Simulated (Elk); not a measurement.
## Electronic structure of magnetic BaFeO3

Aim: the bands and densities of states of BaFeO3 in the lowest state of several starts.

Program: Elk 11.2.3 (patched build). Level of theory: PBE with U = 4.50 eV on Fe d; all-electron APW+lo, Dirac cores, scalar-relativistic bands. Results are calculated unless marked as measured.

The database entry behind the starting cell differs from later determinations by our own check (an axis about 1.3 % long against later determinations), so it need not match the best structure at ambient conditions.

### Step 1. The structure

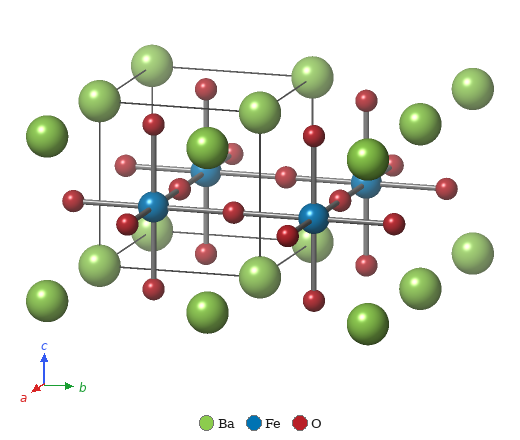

Start, viewed slightly off an axis; barium green, iron blue, oxygen red. 2×2×1 cells are drawn. Some periodic images of atoms are drawn too.

### Step 2. Ground-state run

Bands and densities of states are read from a converged potential, so the magnetic state comes first.

This is the lowest of the starts that converged (ferro +).

Moments are seeded by fields in the spheres (the last three columns under atoms), set against the wanted direction and reduced each loop.

Contents of elk.in:

```
tasks
  0
  33
  73

xctype
  20

rgkmax
  7.0

nempty
  12

swidth
  0.003675

reducebf
  0.6

epsengy
  1e-05

maxscl
  100

lmaxi
  3

spinpol
  .true.

sppath
  './'

avec
  7.59669902100 0.00000000000 0.00000000000
  0.00000000000 7.59669902100 0.00000000000
  0.00000000000 0.00000000000 7.59669902100

atoms
  3
  'Ba.in'
  1
  0.0000000000 0.0000000000 0.0000000000   0.000000 0.000000 0.000000
  'Fe.in'
  1
  0.5000000000 0.5000000000 0.5000000000   0.000000 0.000000 -0.400000
  'O.in'
  3
  0.5000000000 0.5000000000 0.0000000000   0.000000 0.000000 0.000000
  0.0000000000 0.5000000000 0.5000000000   0.000000 0.000000 0.000000
  0.5000000000 0.0000000000 0.5000000000   0.000000 0.000000 0.000000

ngridk
  8 8 8

dft+u
  1 1
  2 2 0.165372 0.000000

plot3d
  0 0 0
  1 0 0
  0 1 0
  0 0 1
  21 21 21
```

Launch:

```bash
> OMP_NUM_THREADS=8 elk
```

Numbers of over 12 decimals in the logs are rounded to 6 here.

The program printed:

```text
Warning(gndstate): forces or DFT+U at lmaxo under 8 : 6
  [figures from our tests cut]: type lmaxo 8 and lmaxapw 10

--- INFO.OUT ---
┌─────────────────────────┐
│ Elk code version 11.2.3 │
└─────────────────────────┘

All units are atomic (Hartree, Bohr, etc.)

┌─────────────────────────────────────────────────┐
│ Ground-state run starting from atomic densities │
└─────────────────────────────────────────────────┘

Lattice vectors :
   7.596699021       0.000000000       0.000000000
   0.000000000       7.596699021       0.000000000
   0.000000000       0.000000000       7.596699021

Species : 1 (Ba)
 parameters loaded from : Ba.in
 name : barium
 nuclear charge    :   -56.00000000
 electronic charge :    56.00000000
 atomic mass :    250331.8071
 muffin-tin radius :    2.800000000
 number of radial points in muffin-tin :   1393
 inner part over the whole radius :   0.9950032293E-02
 number on inner part of muffin-tin    :    996
 approximate nuclear radius :   0.9171481901E-04
 number of mesh points to nuclear radius :    504
 atomic positions (lattice), magnetic fields (Cartesian) :
  1 :   0.00000000  0.00000000  0.00000000    0.00000000  0.00000000  0.00000000

Species : 2 (Fe)
 parameters loaded from : Fe.in
 name : iron
 nuclear charge    :   -26.00000000
 electronic charge :    26.00000000
 atomic mass :    101799.2075
 muffin-tin radius :    2.141914006
 number of radial points in muffin-tin :    993
 inner part over the whole radius :   0.9919286542E-02
 number on inner part of muffin-tin    :    698
 approximate nuclear radius :   0.7160107270E-04
 number of mesh points to nuclear radius :    334
 atomic positions (lattice), magnetic fields (Cartesian) :
  1 :   0.50000000  0.50000000  0.50000000    0.00000000  0.00000000 -0.40000000

Species : 3 (O)
 parameters loaded from : O.in
 name : oxygen
 nuclear charge    :   -8.000000000
 electronic charge :    8.000000000
 atomic mass :    29165.12205
 muffin-tin radius :    1.606435505
 number of radial points in muffin-tin :    593
 inner part over the whole radius :   0.9821042156E-02
 number on inner part of muffin-tin    :    406
 approximate nuclear radius :   0.5115538663E-04
 number of mesh points to nuclear radius :    174
 atomic positions (lattice), magnetic fields (Cartesian) :
  1 :   0.50000000  0.50000000  0.00000000    0.00000000  0.00000000  0.00000000
  2 :   0.00000000  0.50000000  0.50000000    0.00000000  0.00000000  0.00000000
  3 :   0.50000000  0.00000000  0.50000000    0.00000000  0.00000000  0.00000000

Total number of atoms per unit cell :    5
Total muffin-tin volume :    185.2095994
 ratio of muffin-tin to unit cell volume :   0.4224630518

Spin treatment :
 spin-polarised
 global magnetic field (Cartesian) :    0.000000000       0.000000000       0.000000000
 collinear magnetisation in z-direction

Number of Bravais lattice symmetries :   48
Number of crystal symmetries         :   48
Crystal has inversion symmetry
Real symmetric eigensolver will be used

k-point grid :      8     8     8
k-point offset :    0.000000000       0.000000000       0.000000000
k-point set is reduced with full crystal symmetry group
Total number of k-points :       35

Muffin-tin radius times maximum |G+k| :    7.000000000
 using average radius
Maximum |G+k| for APW functions       :    3.585617181
Maximum (1/2)|G+k|²                   :    6.428325284
Maximum |G| for potential and density :    12.00000000
Constant for pseudocharge density :    8
 order of it for each species :   15  15  15
 order of it for pair densities of each species (exact exchange by exxq0 0: 15) :   15  12   5
Radial integration step length :    1

G-vector grid sizes :     30    30    30
Number of G-vectors :    12893

Maximum angular momentum used for
 APW functions            :    8
 outer part of muffin-tin :    6
 inner part of muffin-tin :    3

Number of empty states         :     60
Total number of valence states :    176
Total number of core states    :     52

Third-order local-orbitals added for an l without core states : T
Total number of local-orbitals :     65

Exchange-correlation functional :     20     0     0
 Perdew-Burke-Ernzerhof, Phys. Rev. Lett. 77, 3865 (1996)
 gradient requirement :    1
 generalised gradient approximation (GGA)

DFT+U calculation
 fully localised limit (FLL)
 see Phys. Rev. B 52, R5467 (1995)
 species : 2 (Fe), l = 2, U =   0.16537200, J =   0.00000000

Smearing type :    3
 Fermi-Dirac
Smearing width :   0.3675000000E-02
Effective electronic temperature (K) :    1160.473216

Mixing type :    3
 Broyden mixing, J. Phys. A: Math. Gen. 17, L317 (1984)

Kohn-Sham potential initialised from atomic data

┌──────────────────────────────┐
│ Self-consistent loop started │
└──────────────────────────────┘

┌─────────────────┐
│ Loop number : 1 │
└─────────────────┘

Energies :
 Fermi                       :     0.144488
 sum of occupied eigenvalues :     -5867.5857962135
 electron kinetic            :      10197.273055438
 core electron kinetic       :      9748.5345414961
 Coulomb                     :     -19556.087594041
 Coulomb potential           :     -15703.196388811
 nuclear-nuclear             :     -1027.0915150280
 electron-nuclear            :     -21375.624064898
 Hartree                     :      2846.6279858851
 Madelung                    :     -11704.489399635
 xc potential                :     -361.47397380704
 xc effective B-field        :    -0.280686
 external B-field            :      0.000000
 exchange                    :     -274.71311709197
 correlation                 :     -5.050374
 DFT+U                       :     0.273693
 electron entropic           :    -0.11104204826993E-02
 total energy                :     -9638.3054471636
 (external B-field energy excluded from total)

Density of states at Fermi energy :    22.90981731
 (states/Hartree/unit cell)

Estimated indirect band gap :   0.4988254094E-02
 from k-point 4 to k-point 5
Estimated direct band gap   :   0.8423235833E-02
 at k-point 4

Charges :
 core                        :    52.00000000
 valence                     :    54.00000000
 interstitial                :    6.612918609
 muffin-tins (core leakage)
  species : 1 (Ba)
   atom 1                    :    53.61487241     (  0.5191472809E-05)
  species : 2 (Fe)
   atom 1                    :    22.87697495     ( -0.2192826773E-06)
  species : 3 (O)
   atom 1                    :    7.631744674     ( -0.1720431793E-06)
   atom 2                    :    7.631744674     ( -0.1720431793E-06)
   atom 3                    :    7.631744674     ( -0.1720431793E-06)
 total in muffin-tins        :    99.38708139
 total calculated charge     :    105.9995308
 total charge                :    106.0000000
 error                       :   0.4692139110E-03

Moments :
 interstitial                :   0.2158895074
 muffin-tins
  species : 1 (Ba)
   atom 1                    :   0.7748227478E-02
  species : 2 (Fe)
   atom 1                    :    3.575529055
  species : 3 (O)
   atom 1                    :   0.4994234770E-01
   atom 2                    :   0.4994234770E-01
   atom 3                    :   0.4994234770E-01
 total in muffin-tins        :    3.733104325
 total moment                :    3.948993833

[... earlier loops left out ...]

┌──────────────────┐
│ Loop number : 26 │
└──────────────────┘

Energies :
 Fermi                       :     0.236952
 sum of occupied eigenvalues :     -5853.9809729671
 electron kinetic            :      10203.376936428
 core electron kinetic       :      9748.0219705044
 Coulomb                     :     -19561.741768858
 Coulomb potential           :     -15692.669348258
 nuclear-nuclear             :     -1027.0915150280
 electron-nuclear            :     -21397.101501473
 Hartree                     :      2862.4512476431
 Madelung                    :     -11715.407094729
 xc potential                :     -364.35930297669
 xc effective B-field        :    -0.329258
 external B-field            :      0.000000
 exchange                    :     -274.88839385119
 correlation                 :     -5.072150
 DFT+U                       :     0.371432
 electron entropic           :    -0.23873984977792E-02
 total energy                :     -9637.9563313560
 (external B-field energy excluded from total)

Density of states at Fermi energy :    52.29094369
 (states/Hartree/unit cell)

Estimated indirect band gap :   0.7427665582E-03
 from k-point 27 to k-point 15
Estimated direct band gap   :   0.2809607239E-02
 at k-point 31

Charges :
 core                        :    52.00000000
 valence                     :    54.00000000
 interstitial                :    6.833045426
 muffin-tins (core leakage)
  species : 1 (Ba)
   atom 1                    :    53.77059900     (  0.5081637511E-05)
  species : 2 (Fe)
   atom 1                    :    24.05515095     ( -0.2192832316E-06)
  species : 3 (O)
   atom 1                    :    7.113734874     ( -0.1693276852E-06)
   atom 2                    :    7.113734874     ( -0.1693276852E-06)
   atom 3                    :    7.113734874     ( -0.1693276852E-06)
 total in muffin-tins        :    99.16695457
 total calculated charge     :    105.9996942
 total charge                :    106.0000000
 error                       :   0.3058302256E-03

Moments :
 interstitial                :   0.1187798173
 muffin-tins
  species : 1 (Ba)
   atom 1                    :   0.7519856960E-02
  species : 2 (Fe)
   atom 1                    :    3.916335768
  species : 3 (O)
   atom 1                    :   0.6280308399E-01
   atom 2                    :   0.6280308399E-01
   atom 3                    :   0.6280308399E-01
 total in muffin-tins        :    4.112264877
 total moment                :    4.231044694

┌──────────────────────────────┐
│ Self-consistent loop stopped │
└──────────────────────────────┘

Warning : forces or DFT+U at lmaxo under 8 : 6

Wrote STATE.OUT
```

Elapsed: 3.1 min, on 8 threads of Arm Neoverse V2, shared host; peak memory 0.91 GiB.

Spin moment in the muffin-tin sphere by atom:

| atom | spin moment in the muffin-tin sphere (μB) |
| --- | --- |
| Ba1 | 0.01 |
| Fe2 | 3.92 |
| O3 | 0.06 |
| O4 | 0.06 |
| O5 | 0.06 |

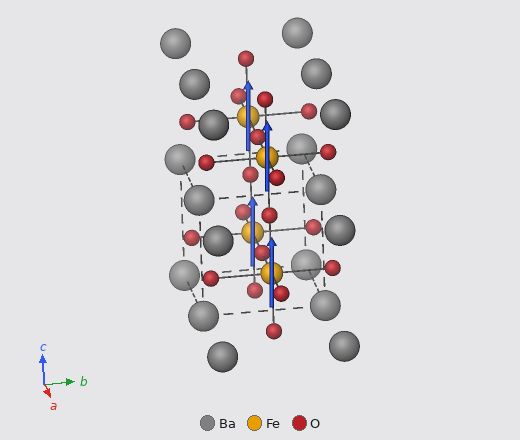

Spin moment in the muffin-tin sphere as arrows, the longest 3.92 μB. Up and down stand for the sign. Arrows give size and sign along the axis of quantisation, drawn up and down the page. 2×1×2 cells are drawn. Some periodic images of atoms are drawn too.

Numbers from this step:

```
density of states at the Fermi level : 1.922 states/eV/cell
moment between the spheres           : 0.1188 μB
magnetization                        : 4.231 μB
final state                          : ferromagnetic
```

### Step 3. Bands and density of states

The potential is kept. Point names follow a standard table for this cell's lattice and can differ from other conventions. The density of states is interpolated from the levels on the mesh (so its value at the Fermi level can differ from the smeared one of the ground-state run), and the bands are solved anew along a path of special points.

elk.in, as its differences from that of step 2:

```diff
@@ -1,5 +1,5 @@
 tasks
-  0
-  33
-  73
+  10
+  20
+  15
 
@@ -47,3 +47,3 @@
   1
-  0.5000000000 0.5000000000 0.5000000000   0.000000 0.000000 -0.400000
+  0.5000000000 0.5000000000 0.5000000000   0.000000 0.000000 -0.000400
   'O.in'
@@ -61,7 +61,14 @@
 
-plot3d
-  0 0 0
-  1 0 0
-  0 1 0
-  0 0 1
-  21 21 21
+wplot
+  300 60 1
+  -0.35000 0.25000
+
+plot1d
+  7 84
+  0.00000000 0.00000000 0.00000000
+  0.00000000 0.50000000 0.00000000
+  0.50000000 0.50000000 0.00000000
+  0.00000000 0.00000000 0.00000000
+  0.50000000 0.50000000 0.50000000
+  0.00000000 0.50000000 0.00000000
+  0.50000000 0.50000000 0.50000000
```

Launch:

```bash
> OMP_NUM_THREADS=8 elk
```

The program printed:

```text
┌─────────────────────────────────┐
│ Elk code version 11.2.3 started │
└─────────────────────────────────┘

Info(readinput): the functional depends on the density's gradient
 muffin-tin radial points multiplied by    2.00000
 (not where nrmtscf is given)

┌───────────────────┐
│ Current task : 10 │
└───────────────────┘
Info(checkmt): changed muffin-tin radius of species 2 (Fe) from   2.4000 to   2.1419
Info(checkmt): changed muffin-tin radius of species 3 (O) from   1.8000 to   1.6064

Info(writedos):
 Total density of states written to TDOS.OUT

 Partial density of states written to PDOS_Sss_Aaaaa.OUT
 for all species and atoms

 Spin-quantisation axis :    0.000000000       0.000000000       1.000000000

 Eigenvalues of a random matrix symmetrised with the site
 symmetries in the Yₗₘ basis written to ELMIREP.OUT for all
 species and atoms. Degenerate eigenvalues correspond to
 irreducible representations of each site symmetry group

 Interstitial density of states written to IDOS.OUT

 Fermi energy is at zero in plots

 DOS units are states/Hartree/unit cell

┌───────────────────┐
│ Current task : 20 │
└───────────────────┘

Info(bandstr):
 Band structure plot written to BAND.OUT

 Fermi energy is at zero in plot

 Vertex location lines written to BANDLINES.OUT

┌───────────────────┐
│ Current task : 15 │
└───────────────────┘

Info(writelsj):
 muffin-tin L, S and J expectation values written to LSJ.OUT

┌──────────────────┐
│ Elk code stopped │
└──────────────────┘
```

The job ended after 80 s (8 threads; peak memory 1.7 GiB).

Electronic bands along the path, in eV, zero at the Fermi level; # counts the bands kept:

| point | up #11 | up #12 | up #13 | up #14 | down #6 | down #7 | down #8 | down #9 |
| --- | --- | --- | --- | --- | --- | --- | --- | --- |
| Γ | -1.22 | -0.33 | -0.33 | -0.33 | -1.01 | -0.21 | -0.20 | -0.20 |
| X | -1.02 | -1.02 | -0.81 | -0.81 | -1.61 | -1.61 | -0.91 | -0.91 |
| M | -1.04 | -1.04 | -0.22 | 1.33 | -2.38 | -0.82 | -0.82 | 0.01 |
| Γ | -1.22 | -0.33 | -0.33 | -0.33 | -1.01 | -0.21 | -0.20 | -0.20 |
| R | -0.18 | -0.18 | 1.33 | 1.34 | -2.13 | 0.05 | 0.05 | 0.05 |
| X | -1.02 | -1.02 | -0.81 | -0.81 | -1.61 | -1.61 | -0.91 | -0.91 |
| R | -0.18 | -0.18 | 1.33 | 1.34 | -2.13 | 0.05 | 0.05 | 0.05 |

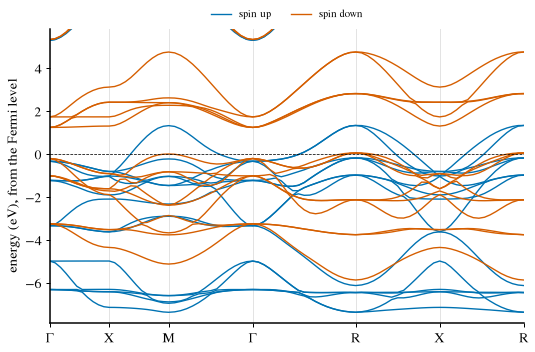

Electronic bands along the path; the two colours are the two spins.

The density of states has structure finer than the step of the table below, so its rows give means over 1 eV, whole bins alone (the curve runs from -9.52 to 6.75 eV). Peaks (eV: height): up -9.5: 4.41, -6.4: 11.6, -2.0: 2.94, -1.4: 7.18; down -9.5: 4.78, -3.4: 6.17, -2.1: 4.59, 2.4: 5.77; Ba1 p up -9.5: 3.79; Ba1 p down -9.5: 4.14; Fe2 d up -6.4: 9.94.

The density of states by energy, zero at the Fermi level; means over each step; 7 of 8 lines; values in states/eV/cell:

| energy (eV) | up | down | Ba1 p up | Ba1 p down | Fe2 d up | Fe2 d down | O3 p up |
| --- | --- | --- | --- | --- | --- | --- | --- |
| -9 | 0.528 | 0.693 | 0.454 | 0.601 | 0.00370 | 6.7e-4 | 0.00135 |
| -8 | 0 | 0 | 0 | 0 | 0 | 0 | 0 |
| -7 | 2.43 | 0 | 0.0332 | 0 | 1.86 | 0 | 0.0910 |
| -6 | 2.47 | 0.0335 | 0.0475 | 0 | 2.01 | 1.5e-4 | 0.0539 |
| -5 | 0.377 | 0.635 | 8.0e-4 | 4.5e-4 | 0.133 | 0.0383 | 0.0396 |
| -4 | 0.580 | 1.13 | 0.00459 | 0.00866 | 0.0335 | 0.233 | 0.0982 |
| -3 | 0.664 | 1.88 | 0.0102 | 0.0357 | 0.101 | 0.179 | 0.105 |
| -2 | 1.71 | 2.06 | 0.0304 | 0.0859 | 0.176 | 0.219 | 0.308 |
| -1 | 3.96 | 2.42 | 0.104 | 0.0508 | 0.208 | 0.0781 | 0.846 |
| 0 | 1.34 | 0.848 | 0.0128 | 0.00965 | 0.131 | 0.0114 | 0.305 |
| 1 | 0.469 | 0.121 | 3.2e-4 | 1.9e-5 | 0.122 | 0.101 | 0.0939 |
| 2 | 0 | 2.88 | 0 | 0.00318 | 0 | 2.31 | 0 |
| 3 | 0 | 1.27 | 0 | 0.00245 | 0 | 0.971 | 0 |
| 4 | 0 | 0.630 | 0 | 5.0e-5 | 0 | 0.427 | 0 |
| 5 | 0.00276 | 0.108 | 0 | 0 | 0 | 0.0699 | 8.8e-6 |
| 6 | 0.172 | 0.152 | 5.3e-4 | 4.5e-4 | 1.1e-4 | 3.7e-4 | 0.00254 |

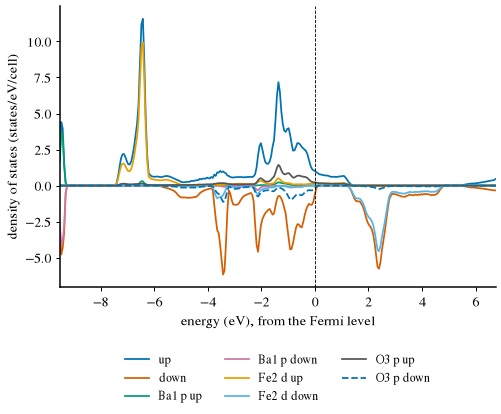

Density of states against energy. Down spins are drawn negative.

### Step 4. Outcome

* state: ferromagnetic
* largest moment: 3.92 μB

Right at the Fermi level (the table gives means over its steps) the density of states is 1.0 states/eV a cell for spin up and 0.62 for spin down. Within the window shown, the centres of the Fe2 d states of the two spins lie 7.3 eV apart, a rough measure of the splitting of the spins, to which the U adds. The state is the lowest of the starts that converged; no opposed start was among them. These are Kohn–Sham levels without spin–orbit coupling. The net moment is no whole number, as in a metal, where a U can create or inflate moments that the crystal lacks. With a GGA and lmaxo under 10 this build's totals carry angular errors that reach some ten meV an atom in oxides, so smaller differences are in doubt.

[Logs and program files are shortened in this print: banners, set-up blocks, solver, clock and traceback lines can be left out without a mark of their own.]

[Logs are printed without paths, hosts, clocks, repeated set-up lines and the standing remarks that a program may print on its own settings, such as how far it seeks lower states.]

[Hosts, paths, dates, database ids (printed as entryN), source tags and the programs' standing remarks are cut or masked in the printed files.]

[Where a cell is said to come from a database of computed structures, the database is the Materials Project.]
